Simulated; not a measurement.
**Single-point calculation, with input and output: YSb**

System: YSb (2 atoms in the cell).
Method: DFT, PBEsol, PAW with the program's default frozen-core files, scalar-relativistic; levels and slopes on a fine mesh, independent-particle optical spectra, no spin polarisation.

The structure derives from an entry of the Crystallography Open Database. It belongs to a series of runs on one base structure; here: PAW files in place of LAPW.

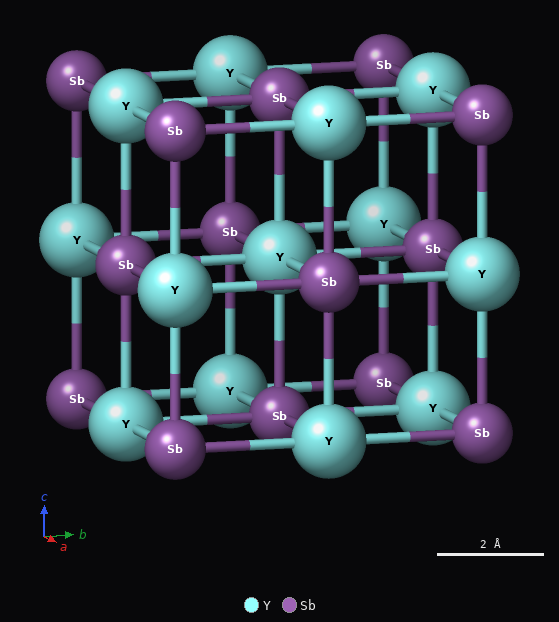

Figure 1. The structure (ball-and-stick view of the cell 4 times as large as that of the calculation, set on its symmetry axes, seen slightly off an axis). Near neighbours in the crystal (not all of them lie inside the picture): Y has 6 Sb at 3.06 Å; Sb has 6 Y at 3.06 Å.

## Input file
```yaml
crystal:
  lattice:
    - [0.0, 3.05815379452, 3.05815379452]
    - [3.05815379452, 0.0, 3.05815379452]
    - [3.05815379452, 3.05815379452, 0.0]
  atoms:
    - { symbol: "Y", position: [0.5, 0.5, 0.5] }
    - { symbol: Sb, position: [0.0, 0.0, 0.0] }
kpoints:
  mp_grid: { grid: [10, 10, 10] }
scf:
  occupations: { method: fermi_dirac, width: 0.05 }
hamiltonian:
  xc: pbesol
  pseudopotentials: { kind: paw }
output:
  forces: true
  stress: true
  eigenvalues: true
  eigenstates:
    nscf_kmesh: { grid: [16, 16, 16] }
    de_dk: true
    e_range: [-14, 14]
  optics:
    e_range: [0, 25]
    de: 0.2
    sigma: 0.25
    bands: { spectra_wanted_up_to: 25 }
    nscf_kmesh: { grid: [16, 16, 16] }
    drude_damping: 0.03
checkpoint:
  write: ck
  write_wavefunctions: false
```

Run on 1 thread of Arm Neoverse V2, 128 GiB of memory available, shared host.

Command:
```bash
dft run input.yaml --threads 1 --pin off --max-ram 3072MiB --backend cpu --events-out ev --progress --plain --runs-dir out
```

## The program's output
```
Engine: dft, aarch64-unknown-linux-gnu
Pseudopotentials: kind: paw
Pseudopotential: Y, paw, valence charge 11, recommended cutoff 420 eV (normal), Y.paw
Pseudopotential: Sb, paw, valence charge 15, recommended cutoff 420 eV (normal), Sb.paw
Functional definition: PBEsol
  exchange = pbesol_x
  correlation = pbesol_c
Crystal: 2 atoms, lattice volume = 57.202 Å³
Basis set: ecut = 420 eV, 1139 PW (Γ), exchange–correlation on 60×60×60 points (8 copies of the dense FFT grid, shifted against one another)
Bands: 17, of which v1, the nominal top of the filled ones, is band 13 counted from 1 (12 counted from 0)
Symmetry: 48 space group operations
Space group: Fm-3m (ITA 225), of the structure as read, at distance tolerance 3.9e-5 Å
k-points: 47 of 1000
Non-local potential: Y, projectors of the file, l = 0: 3, l = 1: 2, l = 2: 2, l = 3: 1
Non-local potential: Sb, projectors of the file, l = 0: 2, l = 1: 2, l = 2: 2, l = 3: 2
PAW form: soft (Blöchl's): semilocal exchange-correlation on the pseudo side does not see the compensation charge
PAW frozen core: Y, regenerated for the run's functional, and the local potential with it (the file was generated under x = pbe(κ = 0.804, μ = 0.2195149727645171), c = pbe(β = 0.06672455060314922))
PAW frozen core: Sb, regenerated for the run's functional, and the local potential with it (the file was generated under x = pbe(κ = 0.804, μ = 0.2195149727645171), c = pbe(β = 0.06672455060314922))
PAW one-centre angular grid: Y, 590 points (default); XC on 64 Gauss nodes
PAW one-centre angular grid: Sb, 590 points (default); XC on 64 Gauss nodes
Initial density: superposition of atomic densities (neutral atoms: chi_scale 0, normalization atom), corrected by the library's trained network
Initial wavefunctions: pseudopotential atomic-orbital guess
Functional: x = pbesol(κ = 0.804, μ = 0.12345679012345678), c = pbesol(β = 0.046)
SCF iter   1: F=—  HF=-10205.582000 eV  |F-HF|=—  |Δ(HF+E_count)|=         —  Δρ=2.34e-3  dr2=2.28e-3  ethr=1.77e-3  ⟨swp⟩=6.0  Hψ=4044  notcnv=0
preconditioner: auto → none  [insulator: Δε(μ)=0.182 eV  Ē_g=6.565 eV  σ=0.050 eV  W_gap=0.59  n_scr=14 (ndim 8)  ℏωp=13.9 eV  f_vac=0.000  D(μ)=0.45/eV (n_scr^D=0)  ε∞_Penn≈5.5]
SCF iter   2: F=—  HF=-10205.579958 eV  |F-HF|=—  |Δ(HF+E_count)|=   2.04e-3  Δρ=1.06e-3  dr2=3.11e-4  ethr=8.78e-6  ⟨swp⟩=2.3  Hψ=1601  notcnv=0
SCF iter   3: F=—  HF=-10205.579981 eV  |F-HF|=—  |Δ(HF+E_count)|=   2.30e-5  Δρ=3.16e-4  dr2=8.80e-5  ethr=1.19e-6  ⟨swp⟩=2.0  Hψ=1362  notcnv=0
SCF iter   4: F=—  HF=-10205.579955 eV  |F-HF|=—  |Δ(HF+E_count)|=   2.62e-5  Δρ=1.43e-4  dr2=5.46e-6  ethr=3.39e-7  ⟨swp⟩=3.0  Hψ=1387  notcnv=0
SCF iter   5: F=—  HF=-10205.579955 eV  |F-HF|=—  |Δ(HF+E_count)|=   3.70e-7  Δρ=3.64e-5  dr2=4.04e-7  ethr=2.10e-8  ⟨swp⟩=2.1  Hψ=1408  notcnv=0
SCF iter   6: F=—  HF=-10205.579956 eV  |F-HF|=—  |Δ(HF+E_count)|=   1.01e-6  Δρ=5.01e-6  dr2=6.60e-9  ethr=1.55e-9  ⟨swp⟩=2.0  Hψ=1358  notcnv=0
SCF iter   7: F=—  HF=-10205.579956 eV  |F-HF|=—  |Δ(HF+E_count)|=  7.11e-10  Δρ=2.78e-7  dr2=3.60e-11  ethr=2.54e-11  ⟨swp⟩=2.0  Hψ=1365  notcnv=0
SCF iter   8: F=-10205.579956 eV  HF=-10205.579956 eV  |F-HF|=7.28e-12  |Δ(HF+E_count)|=  3.64e-12  Δρ=3.02e-8  dr2=2.74e-13  ethr=1.00e-12  ⟨swp⟩=5.9  Hψ=3172  notcnv=0
SCF 1 converged in 8 iterations: F = -10205.579956 eV  dr2 = 2.74e-13
  greatest PAW one-centre occupation: 0.996 electrons in one spin orbital (limit 2), on the Sb atom at site 1 (counted from 0), in its partial waves of l = 2
```

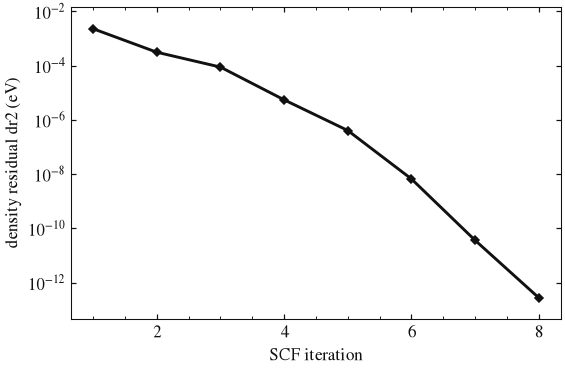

Figure 2. Convergence of the self-consistent field: density residual dr2 against the SCF iteration. The residual falls at every step.

```
NSCF: frozen V_eff on 145 k-points
Optics k sum: 0 of 145 k-points
Optics k sum: 8 of 145 k-points
Optics k sum: 15 of 145 k-points
Optics k sum: 22 of 145 k-points
Optics k sum: 29 of 145 k-points
Optics k sum: 37 of 145 k-points
Optics k sum: 44 of 145 k-points
Optics k sum: 51 of 145 k-points
Optics k sum: 58 of 145 k-points
Optics k sum: 66 of 145 k-points
Optics k sum: 73 of 145 k-points
Optics k sum: 80 of 145 k-points
Optics k sum: 87 of 145 k-points
Optics k sum: 95 of 145 k-points
Optics k sum: 102 of 145 k-points
Optics k sum: 109 of 145 k-points
Optics k sum: 116 of 145 k-points
Optics k sum: 124 of 145 k-points
Optics k sum: 131 of 145 k-points
Optics k sum: 138 of 145 k-points
Optics k sum: 145 of 145 k-points
Optics k sum: 0 of 145 k-points
Optics k sum: 8 of 145 k-points
Optics k sum: 15 of 145 k-points
Optics k sum: 22 of 145 k-points
Optics k sum: 29 of 145 k-points
Optics k sum: 37 of 145 k-points
Optics k sum: 44 of 145 k-points
Optics k sum: 51 of 145 k-points
Optics k sum: 58 of 145 k-points
Optics k sum: 66 of 145 k-points
Optics k sum: 73 of 145 k-points
Optics k sum: 80 of 145 k-points
Optics k sum: 87 of 145 k-points
Optics k sum: 95 of 145 k-points
Optics k sum: 102 of 145 k-points
Optics k sum: 109 of 145 k-points
Optics k sum: 116 of 145 k-points
Optics k sum: 124 of 145 k-points
Optics k sum: 131 of 145 k-points
Optics k sum: 138 of 145 k-points
Optics k sum: 145 of 145 k-points
NSCF: frozen V_eff on 145 k-points
output.optics: what the bands over the 59 summed would add to eps1, eps2 and the energy-loss function is held between a lower and an upper bound (5 Lanczos steps). eps1, eps2 and their loss function (loss_summed_bands) are given on every row as the summed bands alone make them. Along an axis, on a row where the two bounds hold the loss function to about 1 % of the greater of itself and 0.5 % of |1/eps|, its cell (loss_completed) is given, with the completed eps1 and eps2 that it is formed of (a cell that is left empty reads nan in the table and null in the record). The two bounds hold it so along every axis on all 125 rows up to 25.000 eV. The run works to bound the rows up to 25.000 eV and no higher ones: a peak of the loss function over that energy may be left empty with no warning. To have the run work for it, set output.optics.bands.spectra_wanted_up_to to a higher energy. perfect_screening_sum, loss_f_sum_n_eff and, beside carriers, perfect_screening_limit are those of loss_summed_bands: over the bounded function the two sums would run over rows that are not all bounded, and lack what the bands left out lay past the top of the energy grid. Bounded is said of the bands left out alone, which are those that the basis at basis.ecutwfc holds: it says nothing of that cutoff, of the k-point mesh, of what the sum inside its cells errs by (eps2_relative_error), of the factors of all_electron_strengths, nor of how far the SCF is converged. The bands left out are taken at the k-points, and what their mean over the points' cells stands off that by is in neither bound: the run's estimate of it, which the test of a row counts in, is 0.02 % of |eps| at the most among the values given; where the mean stood off by over 0.5 % the points' spread read 0.1 to 3 times that
SCF converged after 8 iterations
Free energy (F): -10205.579956 eV
Harris-Foulkes:  -10205.579956 eV  (|F-HF|=7.28e-12)
Internal energy: -10205.576511 eV  (E = F + TS)
E sigma→0 (E₀):  -10205.578233 eV
Entropy (-TS):   -0.003445 eV (-1.723 meV/atom)
Fermi energy:    10.398376 eV
--- Per-component energies (eV) ---
  E_band       = -261.696806
  E_kinetic    = 514.764321
  E_local      = -2178.136218  (includes V_loc(G=0)·N_el)
  E_nonlocal   = 416.585632
  E_hartree    = 916.888602
  E_xc         = -310.649335
  E_vxc        = -296.806222  (∫ρ·V_xc dr)
  E_paw        = -7274.803113  (= ΣΔE_a)
  E_vpaw       = -551.881499  (= ΣTr[D̂ρ^β])
  E_aug_tail   = 0.000001  (compensation charges beyond the density's cutoff)
  E_ewald      = -2290.707029
  E_core_change = 0.480630  (= ΣΔE_core)
  E_smearing   = -0.003445  (= −TS)
  E_closure    = -0.000000  (closes the sum)
  Σ components = -10205.579956   (vs F -10205.579956, Δ=0.00e0)
--- Forces (eV/Å), atoms counted from 1 ---
  atom   1  Y      0.00000000    -0.00000000     0.00000000
  atom   2  Sb    -0.00000000     0.00000000     0.00000000
  max |Σ_I F_I| component: 3.33e-29 eV/Å
--- Stress (GPa, compression-positive) ---
       -0.002414      -0.000000      -0.000000
        0.000000      -0.002414       0.000000
        0.000000      -0.000000      -0.002414
  P = ⅓ Tr σ = -0.0024 GPa (-0.024 kbar)
--- Band table (eV; the first three rows and the last of 47) ---
  k-point 0: bands = ["-32.2880", "-17.6065", "-17.6065", "-17.5698", "-17.5698", "-17.5698", "-12.2881", "-12.2881", "-12.2881", "0.3454", "11.1478", "11.1478", "11.1478", "11.4269", "11.4269", "11.4269", "12.0962"]
  k-point 1: bands = ["-32.2874", "-17.6073", "-17.6073", "-17.5698", "-17.5695", "-17.5695", "-12.2998", "-12.2871", "-12.2871", "0.4563", "10.0537", "10.4251", "10.4251", "11.6289", "11.6289", "11.8841", "12.9029"]
  k-point 2: bands = ["-32.2859", "-17.6094", "-17.6094", "-17.5696", "-17.5687", "-17.5687", "-12.3302", "-12.2844", "-12.2844", "0.7709", "8.6487", "9.6179", "9.6179", "11.9728", "11.9728", "12.0913", "14.1911"]
  k-point 46: bands = ["-32.2804", "-17.6099", "-17.6035", "-17.5691", "-17.5664", "-17.5632", "-12.3647", "-12.3468", "-12.3188", "1.7639", "7.6976", "8.1235", "8.1789", "12.1371", "13.2267", "13.2402", "14.0328"]
--- Fermi surface from the table of eigenstates, both spin states counted (twice the sheets' area in a run without spin) ---
  How far the three rows differ hints at the mesh's error and does not bound it.
  reading                E - E_F (eV)   area (Å⁻²)  resistivity times mean free path along x, y, z (Ω·m²), under one mean free path over the surface
  by tetrahedra               -0.0366        5.637  5.4230e-15  5.4230e-15  5.4230e-15
  by the states' slopes       -0.0493        6.307  4.8469e-15  4.8469e-15  4.8469e-15
  on every second point        0.0088        3.585  8.5286e-15  8.5286e-15  8.5286e-15
```

## Key numbers

```csv
quantity,value
outcome,converged
space group (tolerance 0.01 Å),Fm-3m (225)
electrons treated,26
free energy,−10205.5800 eV
Fermi energy,10.398 eV
pressure,0.00 GPa
largest force (length of the vector),under 0.001 eV/Å
wall time,79 s
peak memory,1 GiB
```

The program warns: the optical spectrum is taken on partly filled bands.
